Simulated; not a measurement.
# A series of single points on SiC$_{12}$

System: SiC$_{12}$ (slab, 13 atoms in the cell).
Method: DFT PBE+D3(BJ), scalar-relativistic, plane waves, PAW, PAW set soft_1, spin-polarised.

The 6 runs differ only in the geometry, by a shift of atoms along one path in a fixed cell. The shift s is measured from run 3: Si13 moves along the Cartesian direction (−0.34, 0.94, 0.00). The structure derives from an entry of the Crystallography Open Database.

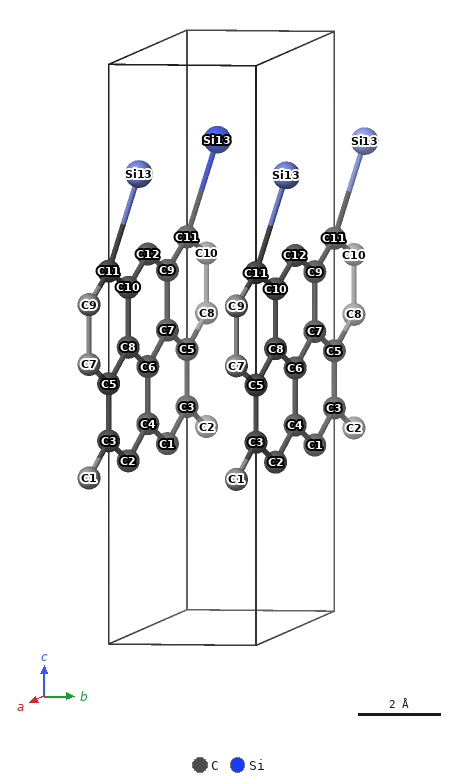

Figure 1. The structure of run 3 (ball-and-stick view of the cell of the calculation, with the vacuum cut short, seen slightly off an axis; neighbours outside the cell are drawn fainter; atoms are numbered from 1 in the order of the input). An atom can appear more than once, as a periodic image.

**Input of run 3**
```yaml
crystal:
  lattice:
    - [4.9311586499, 0.0, 0.0]
    - [-1.2327896625, 3.3947778379, 0.0]
    - [0.0, 0.0, 22.3359273566]
  atoms:
    - { symbol: C, position: [0.25, 0.0, 0.179083677] }
    - { symbol: C, position: [0.75, 0.0, 0.179083677] }
    - { symbol: C, position: [0.0, 0.0, 0.2109204464] }
    - { symbol: C, position: [0.5, 0.0, 0.2109204464] }
    - { symbol: C, position: [0.0, 0.0, 0.2746309355] }
    - { symbol: C, position: [0.5, 0.0, 0.2746309355] }
    - { symbol: C, position: [0.25, 0.0, 0.3057016522] }
    - { symbol: C, position: [0.75, 0.0, 0.3057016522] }
    - { symbol: C, position: [0.25, 0.0, 0.3723849422] }
    - { symbol: C, position: [0.75, 0.0, 0.3723849422] }
    - { symbol: C, position: [0.0, 0.0, 0.4000696821] }
    - { symbol: C, position: [0.5, 0.0, 0.4000696821] }
    - { symbol: Si, position: [0.0833333333, 0.25, 0.5119969802], spin: 2.0 }
basis:
  ecutwfc: 420
kpoints:
  mp_grid: { grid: [6, 8, 1] }
hamiltonian:
  xc: pbe
  pseudopotentials: { kind: paw, paw: { folder: soft_1 } }
  dispersion: d3bj
scf:
  occupations: { method: gaussian, width: 0.05 }
output:
  forces: true
  eigenvalues: true
  populations: true
magnetization:
  spin_polarized: true
efield:
  axis: 3
  dipole_correction: true
  ramp_width: 0.04
```

Command:
```bash
dft run input.yaml --threads 2 --pin off --max-ram 6144MiB --backend cpu --events-out ev --progress --plain --runs-dir out
```

Run 4 differs from it as follows:
```diff
-    - { symbol: Si, position: [0.0833333333, 0.25, 0.5119969802], spin: 2.0 }
+    - { symbol: Si, position: [0.0833333333, 0.375, 0.5119969802], spin: 2.0 }
```

**Results, with one run withheld**

```csv
run,shift s of Si13 (Å),"free energy per atom, from the lowest run given (meV)",force along the path (eV/Å)
1,−0.9029,0.00,0.018
2,−0.4515,9.41,−0.534
3,0.0000,34.81,−0.869
4,0.4515,?,?
5,0.9029,78.99,−0.106
6,1.3544,69.07,0.681
```

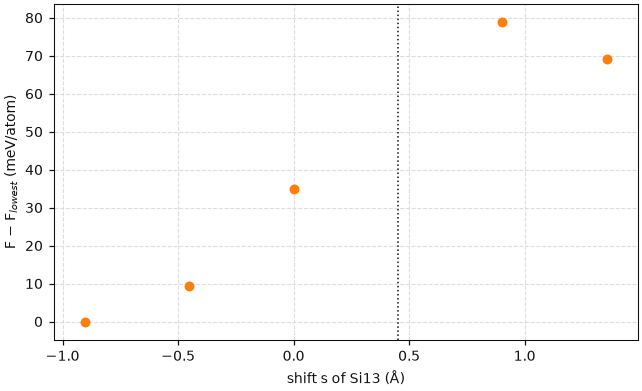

Figure 2. Free energy per atom of the runs given; the dotted line marks run 4.

Estimate the energy of run 4 from the others.

A cubic polynomial in the coordinate, fitted to the 5 runs given, misses them by at most 0.12 meV per atom. With x = s − 0.1806, it reads F = 46.611 + 64.031 x − 8.2517 x² − 25.541 x³ (meV per atom). At run 4 it gives 62.84 meV per atom, and the run itself gives 64.11. The slope of the fit gives a force −dF/ds of −0.701 eV/Å along the path (summed over the atoms that move), and the printed forces give −0.755 eV/Å. The fit has its minimum at s = −0.8476 Å. The miss comes from the order of the polynomial or from scatter in that run; these data can't tell which.

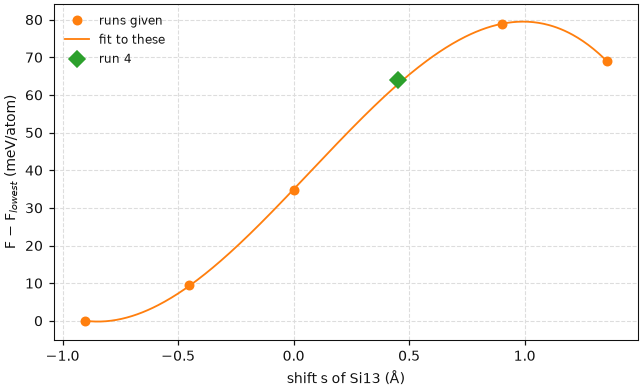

Figure 3. The fit and the withheld run.

**Output, shortened to warnings, some set-up lines, iterations and results (run 4)**
```
Basis set: ecut = 420 eV, 7259 PW (Γ), exchange–correlation on 72×50×300 points (8 copies of the dense FFT grid, shifted against one another)
Symmetry: 1 space group operations
k-points: 26 of 48 (time reversal used)
[...]
SCF iter   1: F=—  HF=-3644.585440 eV  |F-HF|=—  |Δ(HF+E_count)|=         —  Δρ=4.24e-2 (↑4.24e-2 ↓3.66e-2)  dr2=6.84e1  dr2_m=3.37e-1  M=0.406 μB ∫|m|=0.430 μB  β_m=0.30  …
SCF iter   2: F=—  HF=-3639.887106 eV  |F-HF|=—  |Δ(HF+E_count)|=    4.70e0  Δρ=3.01e-2 (↑3.01e-2 ↓2.60e-2)  dr2=4.09e1  dr2_m=1.92e-1  M=0.129 μB ∫|m|=0.204 μB  β_m=0.30  …
SCF iter   3: F=—  HF=-3634.624833 eV  |F-HF|=—  |Δ(HF+E_count)|=    5.26e0  Δρ=1.17e-2 (↑1.17e-2 ↓1.10e-2)  dr2=1.12e1  dr2_m=3.10e-2  M=0.522 μB ∫|m|=0.853 μB  β_m=0.30  …
SCF iter   4: F=—  HF=-3635.037084 eV  |F-HF|=—  |Δ(HF+E_count)|=   4.12e-1  Δρ=1.36e-2 (↑1.36e-2 ↓1.14e-2)  dr2=1.19e1  dr2_m=5.41e-2  M=0.134 μB ∫|m|=0.367 μB  β_m=0.30  …
SCF iter   5: F=—  HF=-3634.576189 eV  |F-HF|=—  |Δ(HF+E_count)|=   4.61e-1  Δρ=9.46e-3 (↑9.46e-3 ↓8.17e-3)  dr2=1.42e1  dr2_m=9.90e-3  M=0.462 μB ∫|m|=0.875 μB  β_m=0.30  …
[... 47 lines ...]
SCF iter  53: F=—  HF=-3634.692972 eV  |F-HF|=—  |Δ(HF+E_count)|=   4.53e-7  Δρ=2.13e-6 (↑2.13e-6 ↓1.77e-6)  dr2=1.17e-7  dr2_m=3.82e-9  M=0.332 μB ∫|m|=2.093 μB  …
SCF iter  54: F=—  HF=-3634.692972 eV  |F-HF|=—  |Δ(HF+E_count)|=   2.57e-8  Δρ=1.07e-6 (↑1.07e-6 ↓4.55e-7)  dr2=4.95e-8  dr2_m=8.94e-10  M=0.332 μB ∫|m|=2.094 μB  …
SCF iter  55: F=-3634.692972 eV  HF=-3634.692972 eV  |F-HF|=5.38e-9  |Δ(HF+E_count)|=   7.22e-9  Δρ=6.33e-7 (↑6.33e-7 ↓3.60e-7)  dr2=5.78e-9  dr2_m=4.79e-10  M=0.331 μB …
SCF iter  56: F=-3634.692972 eV  HF=-3634.692972 eV  |F-HF|=5.37e-9  |Δ(HF+E_count)|=  3.18e-12  Δρ=6.33e-7 (↑6.33e-7 ↓3.60e-7)  dr2=5.78e-9  dr2_m=4.80e-10  M=0.331 μB …
SCF 1 converged in 56 iterations: F = -3634.692972 eV  dr2 = 5.78e-9
at 7 of the mixer's solves, the last at iteration 47, it left a direction of its history that read negative out of its fit and stepped the other way along it
SCF converged after 56 iterations
Stability not told: the lowest value that the SCF's own minimisation read on its close, 7.7e-2 (residual 7.0e-3), is positive but too near zero to vouch for directions that it does not look along, and a probe of this close did not settle it: no lower mode is shown, and none is ruled out
Magnetization: 0.3315 μB (26.1657 up, 25.8343 down)
Absolute magnetization: 2.1000 μB (∫|ρ↑−ρ↓|, with the PAW one-centre terms)
Spin contamination: 0.8597 ħ² per cell (⟨S²⟩ above its minimum at these occupations)
Per-site moments (μB) at R_I (Å): [(0.28857952790853797, 0.5870614035211402), (-0.267907894153272, 0.5870614035211402), (0.00030252123266716585, 0.5870010532613106), (5.4601330247504075e-5, 0.5870010532613106), (0.0024069273267291417, 0.5835668002639299), (-0.0009287023562993226, …
Free energy (F): -3634.692972 eV
Harris-Foulkes:  -3634.692972 eV  (|F-HF|=5.37e-9)
Internal energy: -3634.685570 eV  (E = F + TS)
E sigma→0 (E₀):  -3634.689271 eV
Entropy (-TS):   -0.007402 eV (-0.569 meV/atom)
Fermi energy:    -0.840357 eV
Dipole field:    D = 0.062218 V/Å  (p = 0.128564 e·Å, saw-weighted, corrected)
Work function:   Φ+ = 4.0768 eV   Φ− = 5.4665 eV
Levels:          The Fermi level and band energies are counted from a zero that moves with the ramp; work functions are not
--- Per-component energies (eV) ---
  E_band       = -464.000010
  E_kinetic    = 1072.261146
  E_local      = -25979.788493  (includes V_loc(G=0)·N_el)
  E_nonlocal   = 307.182092
  E_hartree    = 12475.373431
  E_xc         = -607.729109
  E_vxc        = -724.876279  (∫ρ·V_xc dr)
  E_paw        = -1709.493521  (= ΣΔE_a)
  E_vpaw       = -92.280640  (= ΣTr[D̂ρ^β])
  E_aug_tail   = 0.000240  (compensation charges beyond the density's cutoff)
  E_efield     = 0.004000  (sawtooth field / dipole correction)
  E_vefield    = 2.756522  (∫n·V_field dr)
  E_ewald      = 10809.230426
  E_disp       = -1.725782  (pairwise vdW)
  E_smearing   = -0.007402  (= −TS)
  E_closure    = 0.000000  (closes the sum)
  Σ components = -3634.692972   (vs F -3634.692972, Δ=0.00e0)
--- Forces (eV/Å), atoms counted from 1 ---
  atom   1  C      0.00537937    -0.00744386     2.24570353
  atom   2  C     -0.00865756     0.01397685     2.06410609
[...]
```

Timing: 6 timed runs behind this (PBE+D3(BJ) single point; inputs of 13 atoms) took 66 s to 5.1 min of wall time each (median 75 s), on 2 threads of Intel Xeon Platinum 8488C (Sapphire Rapids). The hosts were shared, and the program was a development build.
